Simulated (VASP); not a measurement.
# Cu2O (Cuprite): structure and properties in VASP, part 3 of 7

What structure and properties does PBEsol give Cu2O (Cuprite), and how near are they to the measured ones? The start is a cell from a database of measured crystal structures.

VASP 6.6.1, plane waves and PAW; the level of theory is named at each step.

So far. Step 3 (Second relaxation): It ends with forces that vanish by symmetry and a pressure of -0.07 GPa. The volume moved by under 0.01 %: the run met its threshold at the first step. Step 4 (Density, ELF and potential (PBEsol)): In this run the pressure is -0.08 GPa, small enough to go on. The relaxed cell has a = 4.233 Å (conventional setting).

### 5. Bands along the symmetry lines (PBEsol)

Level of this step: PBEsol; plane waves and PAW (Cu, O) (VASP).

The mesh alone shows little of the dispersion and can miss band extrema, so KPOINTS_OPT adds a path through the symmetry points after the self-consistent cycle.

INCAR

```
SYSTEM = Cu2O
PREC = Accurate
ENCUT = 520
EDIFF = 1E-06
NELM = 100
ISMEAR = 0
SIGMA = 0.05
LREAL = .FALSE.
ALGO = Normal
GGA = PS
NBANDS = 44
LASPH = .TRUE.
LORBIT = 11
LWAVE = .FALSE.
LCHARG = .FALSE.
KPAR = 4
```

POSCAR

```
Cu2O
1.0
    4.2328119204      0.0000000000      0.0000000000
    0.0000000000      4.2328119204      0.0000000000
    0.0000000000      0.0000000000      4.2328119204
Cu O
4 2
Direct
    0.2500000000      0.2500000000      0.2500000000
    0.2500000000      0.7500000000      0.7500000000
    0.7500000000      0.7500000000      0.2500000000
    0.7500000000      0.2500000000      0.7500000000
    0.0000000000      0.0000000000      0.0000000000
    0.5000000000      0.5000000000      0.5000000000
```

KPOINTS

```
Automatic mesh
0
Gamma
5 5 5
0 0 0
```

KPOINTS_OPT

```
Line mode
16
Line-mode
Reciprocal
  0.00000000   0.00000000   0.00000000 GAMMA
  0.00000000   0.50000000   0.00000000 X

  0.00000000   0.50000000   0.00000000 X
  0.50000000   0.50000000   0.00000000 M

  0.50000000   0.50000000   0.00000000 M
  0.00000000   0.00000000   0.00000000 GAMMA

  0.00000000   0.00000000   0.00000000 GAMMA
  0.50000000   0.50000000   0.50000000 R

  0.50000000   0.50000000   0.50000000 R
  0.00000000   0.50000000   0.00000000 X

  0.50000000   0.50000000   0.00000000 M
  0.50000000   0.50000000   0.50000000 R
```

PAW data sets: Cu and O (PBE family, release 64).

Run with:

```
> mpirun -np 4 vasp_std
```

What it wrote:

```text
[... set-up lines as in an earlier step ...]
 entering main loop
       N       E                     dE             d eps       ncg     rms          rms(c)
DAV:   1     0.563877604154E+03    0.56388E+03   -0.23478E+04   892   0.201E+03
DAV:   2     0.686988343462E+02   -0.49518E+03   -0.45314E+03   880   0.411E+02
DAV:   3    -0.300892105323E+02   -0.98788E+02   -0.91873E+02   944   0.193E+02
DAV:   4    -0.362158288656E+02   -0.61266E+01   -0.60372E+01  1180   0.585E+01
DAV:   5    -0.362946519458E+02   -0.78823E-01   -0.78781E-01  1152   0.740E+00    0.194E+01
DAV:   6    -0.339285353430E+02    0.23661E+01   -0.44444E+01  1136   0.123E+02    0.134E+01
DAV:   7    -0.299768813056E+02    0.39517E+01   -0.12781E+01  1188   0.791E+01    0.280E+00
DAV:   8    -0.299953381441E+02   -0.18457E-01   -0.92240E-01  1220   0.586E+00    0.155E+00
DAV:   9    -0.299678224951E+02    0.27516E-01   -0.49524E-02  1132   0.257E+00    0.523E-01
DAV:  10    -0.299636078538E+02    0.42146E-02   -0.17792E-02  1232   0.196E+00    0.167E-01
DAV:  11    -0.299633932223E+02    0.21463E-03   -0.17458E-03  1276   0.488E-01    0.625E-02
DAV:  12    -0.299633277805E+02    0.65442E-04   -0.25850E-04  1168   0.168E-01    0.143E-02
DAV:  13    -0.299633285638E+02   -0.78329E-06   -0.47151E-05  1252   0.867E-02    0.616E-03
DAV:  14    -0.299633282586E+02    0.30515E-06   -0.44257E-06   908   0.308E-02
   1 F= -.29963328E+02 E0= -.29963328E+02  d E =-.798581E-16
 Start KPOINTS_OPT (optional k-point list driver)
k-point batch [1-10\96]
       N       E                     dE             ncg
DAV:   1     0.594317442925E+04    0.28087E+04      904
DAV:   2     0.123180745007E+04   -0.47114E+04      880
DAV:   3     0.385734220465E+03   -0.84607E+03      932
DAV:   4     0.334345882020E+03   -0.51388E+02     1164
DAV:   5     0.333641492622E+03   -0.70439E+00     1088
DAV:   6     0.333625247662E+03   -0.16245E-01     1152
DAV:   7     0.333624812290E+03   -0.43537E-03     1128
DAV:   8     0.333624791453E+03   -0.20837E-04     1040
DAV:   9     0.333624790732E+03   -0.72083E-06      736
[...]
k-point batch [91-96\96]
       N       E                     dE             ncg
DAV:   1     0.114270325035E+05   -0.83230E+04      532
DAV:   2     0.856675334642E+04   -0.28603E+04      528
DAV:   3     0.802751632116E+04   -0.53924E+03      564
DAV:   4     0.799856679560E+04   -0.28950E+02      704
DAV:   5     0.799814217819E+04   -0.42462E+00      640
DAV:   6     0.799813189575E+04   -0.10282E-01      672
DAV:   7     0.799813151288E+04   -0.38287E-03      648
DAV:   8     0.799813149316E+04   -0.19725E-04      580
DAV:   9     0.799813149202E+04   -0.11363E-05      488
DAV:  10     0.799813149191E+04   -0.11202E-06      360
```

It took 23 s on 4 MPI ranks of Intel Xeon 6975P-C (Granite Rapids), shared host; peak memory 0.79 GiB; 83 s of CPU time.

From OUTCAR (step 5):

```text
   k-points           NKPTS =     10   k-points in BZ     NKDIM =     10   number of bands    NBANDS=     44

   NELECT =      56.0000    total number of electrons

 E-fermi :   5.1067

 k-point     1 :       0.0000    0.0000    0.0000
  band No.  band energies     occupation
    ...
     24       3.2141      2.00000
     25       3.2141      2.00000
     26       4.8264      2.00000
     27       4.8264      2.00000
     28       4.8264      2.00000
     29       5.3754      0.00000
     30       5.9402      0.00000
     31       5.9402      0.00000
     32      12.8456      0.00000
     33      12.8456      0.00000
    ...

  Total        0.0107435      0.0107435      0.0107435      0.0000000      0.0000000      0.0000000
  in kB        0.2269702      0.2269702      0.2269702      0.0000000      0.0000000      0.0000000
  external PRESSURE =       0.2269702 kB  Pullay stress =       0.0000000 kB

 POSITION                                       TOTAL-FORCE (eV/Angst)
 -----------------------------------------------------------------------------------
      1.05820      1.05820      1.05820        -0.000000     -0.000000      0.000000
      1.05820      3.17461      3.17461        -0.000000      0.000000     -0.000000
      3.17461      3.17461      1.05820         0.000000      0.000000     -0.000000
      3.17461      1.05820      3.17461        -0.000000     -0.000000      0.000000
      0.00000      0.00000      0.00000        -0.000000      0.000000     -0.000000
      2.11641      2.11641      2.11641        -0.000000     -0.000000     -0.000000
 -----------------------------------------------------------------------------------
    total drift:                               -0.000000      0.000000      0.000000

  FREE ENERGIE OF THE ION-ELECTRON SYSTEM (eV)
  ---------------------------------------------------
  free  energy   TOTEN  =       -29.9633282586 eV

  energy  without entropy=      -29.9633282586  energy(sigma->0) =      -29.96332826

[... 9 parts as in an earlier step ...]

[... 7 further parts left out ...]
```

This step gave:

* SCF cycles: 14
* bands: 44
* Fermi energy: 5.107 eV
* pressure: 0.02270 GPa
* least gap on mesh and path: 0.5487 eV
* least direct gap on mesh and path: 0.5490 eV

The electronic bands at the labelled points (eV, zero at the valence-band top; v1 is the highest filled band, c1 the lowest empty one):

| point | v4 | v3 | v2 | v1 | c1 | c2 | c3 | c4 |
| --- | --- | --- | --- | --- | --- | --- | --- | --- |
| Γ | -1.61 | 0.00 | 0.00 | 0.00 | 0.55 | 1.11 | 1.11 | 8.02 |
| X | -1.23 | -1.23 | -0.41 | -0.41 | 2.28 | 2.28 | 4.18 | 4.18 |
| M | -1.24 | -1.24 | -0.68 | -0.68 | 1.88 | 1.88 | 3.87 | 3.87 |
| Γ | -1.61 | 0.00 | 0.00 | 0.00 | 0.55 | 1.11 | 1.11 | 8.02 |
| R | -1.03 | -0.58 | -0.58 | -0.58 | 2.37 | 2.37 | 2.37 | 4.93 |
| X | -1.23 | -1.23 | -0.41 | -0.41 | 2.28 | 2.28 | 4.18 | 4.18 |
| jump to M | -1.24 | -1.24 | -0.68 | -0.68 | 1.88 | 1.88 | 3.87 | 3.87 |
| R | -1.03 | -0.58 | -0.58 | -0.58 | 2.37 | 2.37 | 2.37 | 4.93 |

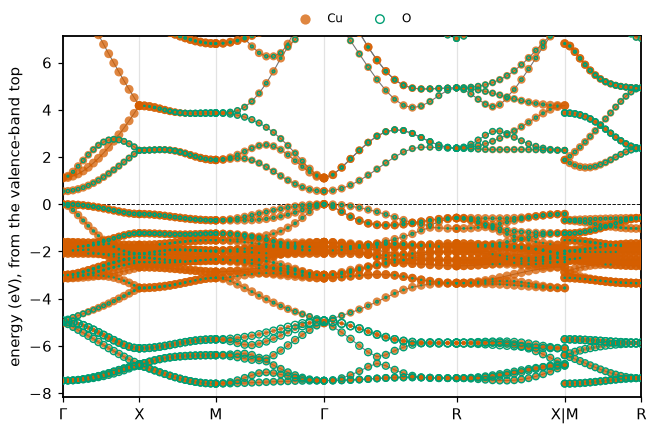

Electronic bands along the path; dots are coloured as in the legend, and their area grows with the weight.

The path finds the gap of the mesh within 0.02 eV, so the mesh comes close to both band edges.

### 6. Total and projected DOS (PBEsol)

A density of states needs more k-points than a total energy; ISMEAR = -5 takes tetrahedra, and LORBIT projects the states on the PAW spheres. The mesh is finer than in the run before.

INCAR: that of step 5 with these lines changed.

```diff
@@ -5,3 +5,3 @@
 NELM = 100
-ISMEAR = 0
+ISMEAR = -5
 SIGMA = 0.05
@@ -16 +16,2 @@
 KPAR = 4
+NEDOS = 2001
```

POSCAR is that of step 5.

KPOINTS

```
Automatic mesh
0
Gamma
8 8 8
0 0 0
```

Run with:

```
> mpirun -np 4 vasp_std
```

What it wrote:

```text
[... set-up lines as in an earlier step ...]
 entering main loop
       N       E                     dE             d eps       ncg     rms          rms(c)
DAV:   1     0.560708568689E+03    0.56071E+03   -0.23646E+04  3088   0.202E+03
DAV:   2     0.647539009752E+02   -0.49595E+03   -0.45624E+03  3080   0.416E+02
DAV:   3    -0.305417008882E+02   -0.95296E+02   -0.88920E+02  3296   0.192E+02
DAV:   4    -0.362348272688E+02   -0.56931E+01   -0.56084E+01  4212   0.564E+01
DAV:   5    -0.362990790152E+02   -0.64252E-01   -0.64205E-01  3996   0.671E+00    0.194E+01
DAV:   6    -0.338887056942E+02    0.24104E+01   -0.43890E+01  4000   0.123E+02    0.134E+01
DAV:   7    -0.299802730530E+02    0.39084E+01   -0.12754E+01  4164   0.791E+01    0.280E+00
DAV:   8    -0.299991675265E+02   -0.18894E-01   -0.91534E-01  4196   0.581E+00    0.156E+00
DAV:   9    -0.299712898361E+02    0.27878E-01   -0.51268E-02  3852   0.258E+00    0.502E-01
DAV:  10    -0.299674395350E+02    0.38503E-02   -0.16671E-02  4268   0.186E+00    0.159E-01
DAV:  11    -0.299672594767E+02    0.18006E-03   -0.16101E-03  4548   0.481E-01    0.590E-02
DAV:  12    -0.299672036701E+02    0.55807E-04   -0.22908E-04  4268   0.159E-01    0.139E-02
DAV:  13    -0.299672046215E+02   -0.95144E-06   -0.43994E-05  4332   0.815E-02    0.584E-03
DAV:  14    -0.299672043508E+02    0.27073E-06   -0.39161E-06  2892   0.295E-02
   1 F= -.29967204E+02 E0= -.29967204E+02  d E =0.000000E+00
```

Elapsed: 13 s, on 4 MPI ranks; peak memory 0.91 GiB.

Parts of OUTCAR (step 6):

```text
   k-points           NKPTS =     35   k-points in BZ     NKDIM =     35   number of bands    NBANDS=     44

   NELECT =      56.0000    total number of electrons

 E-fermi :   4.8274

 k-point     1 :       0.0000    0.0000    0.0000
  band No.  band energies     occupation
    ...
     24       3.2123      2.00000
     25       3.2123      2.00000
     26       4.8236      2.00000
     27       4.8236      2.00000
     28       4.8236      2.00000
     29       5.3726      0.00000
     30       5.9403      0.00000
     31       5.9403      0.00000
     32      12.8442      0.00000
     33      12.8442      0.00000
    ...

  Total       -0.0137593     -0.0137593     -0.0137593      0.0000000      0.0000000      0.0000000
  in kB       -0.2906825     -0.2906825     -0.2906825      0.0000000      0.0000000      0.0000000
  external PRESSURE =      -0.2906825 kB  Pullay stress =       0.0000000 kB

 POSITION                                       TOTAL-FORCE (eV/Angst)
 -----------------------------------------------------------------------------------
      1.05820      1.05820      1.05820         0.000000      0.000000      0.000000
      1.05820      3.17461      3.17461        -0.000000     -0.000000      0.000000
      3.17461      3.17461      1.05820        -0.000000      0.000000     -0.000000
      3.17461      1.05820      3.17461         0.000000      0.000000     -0.000000
      0.00000      0.00000      0.00000         0.000000     -0.000000     -0.000000
      2.11641      2.11641      2.11641         0.000000     -0.000000     -0.000000
 -----------------------------------------------------------------------------------
    total drift:                               -0.000000      0.000000      0.000000

  FREE ENERGIE OF THE ION-ELECTRON SYSTEM (eV)
  ---------------------------------------------------
  free  energy   TOTEN  =       -29.9672043508 eV

  energy  without entropy=      -29.9672043508  energy(sigma->0) =      -29.96720435

[... 7 parts as in an earlier step ...]

[... 9 further parts left out ...]
```

This step gave:

| Item | Value |
| --- | --- |
| irreducible k-points | 35 |
| free energy (TOTEN) | -29.97 eV |
| Fermi energy | 4.827 eV |
| pressure | -0.02907 GPa |
| gap on the k-mesh | 0.5490 eV |
| least direct gap on the k-mesh | 0.5490 eV |

The density of states has structure finer than the step of the table below, so its rows give means over 1 eV, whole bins alone (the curve runs from -12.0 to 7.38 eV). Peaks (eV: height): total -7.5: 15.4, -5.9: 12.7, -2.4: 34.2, -1.9: 35.4; Cu d -2.9: 9.18, -2.4: 31.4, -1.9: 33.8, -1.3: 8.63; O p -7.5: 6.67, -6.8: 2.23, -5.9: 6.49, -1.3: 1.29; Cu p -7.5: 0.308, -5.9: 1.54, -1.3: 0.304, 2.6: 0.614; Cu s -7.5: 1.81, -3.2: 0.398, -0.7: 1.03, 6.8: 0.368.

States under -12.0 eV and over 7.4 eV are left out. Table of density of states by energy, zero at the valence-band top; means over each step; values in states/eV/cell:

| energy (eV) | total | Cu d | O p | Cu p | Cu s |
| --- | --- | --- | --- | --- | --- |
| -9 | 0 | 0 | 0 | 0 | 0 |
| -8 | 0.583 | 0.118 | 0.251 | 0.0135 | 0.0717 |
| -7 | 5.47 | 1.22 | 2.45 | 0.155 | 0.546 |
| -6 | 5.43 | 0.857 | 2.75 | 0.578 | 0.0834 |
| -5 | 0.575 | 0.0770 | 0.306 | 0.0646 | 0.00965 |
| -4 | 1.27 | 0.701 | 0.0484 | 0.0255 | 0.135 |
| -3 | 8.02 | 6.55 | 0.0771 | 0.100 | 0.195 |
| -2 | 22.8 | 21.3 | 0.269 | 0.131 | 0.0805 |
| -1 | 6.35 | 4.86 | 0.640 | 0.115 | 0.331 |
| 0 | 1.43 | 1.02 | 0.178 | 0.0104 | 0.125 |
| 1 | 0.350 | 0.181 | 0.0325 | 0.00968 | 0.0266 |
| 2 | 2.40 | 0.700 | 0.298 | 0.270 | 0.181 |
| 3 | 2.73 | 0.557 | 0.497 | 0.481 | 0.0594 |
| 4 | 1.59 | 0.297 | 0.259 | 0.258 | 0.0893 |
| 5 | 1.45 | 0.244 | 0.166 | 0.193 | 0.201 |
| 6 | 1.71 | 0.210 | 0.111 | 0.257 | 0.298 |

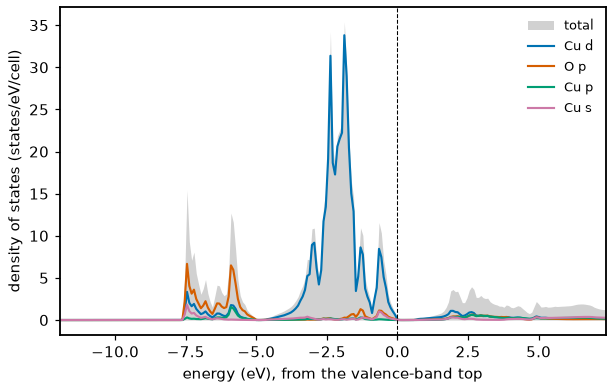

Density of states, plotted against energy.

The gap on this mesh is 0.55 eV. In the top eV of the valence band the largest shares in the PAW spheres are Cu d 73 %, O p 11 % and Cu s 8 %. The rest lies in smaller channels or between the spheres.

(Continued in part 4 of 7.)

[Lines on the potential files, build, host, timing and source positions are cut from VASP's logs without a mark.]

[Logs are printed without paths, hosts, clocks, repeated set-up lines and the standing remarks that a program may print on its own settings, such as how far it seeks lower states.]

[Hosts, paths, dates, database ids (printed as entryN), source tags and the programs' standing remarks are cut or masked in the printed files.]

[A measured line is paired with the nearest computed mode of its activity, which favours agreement.]

[In band tables of VASP the shares of atoms and orbitals are scaled to a sum of 1 inside the atoms' spheres.]
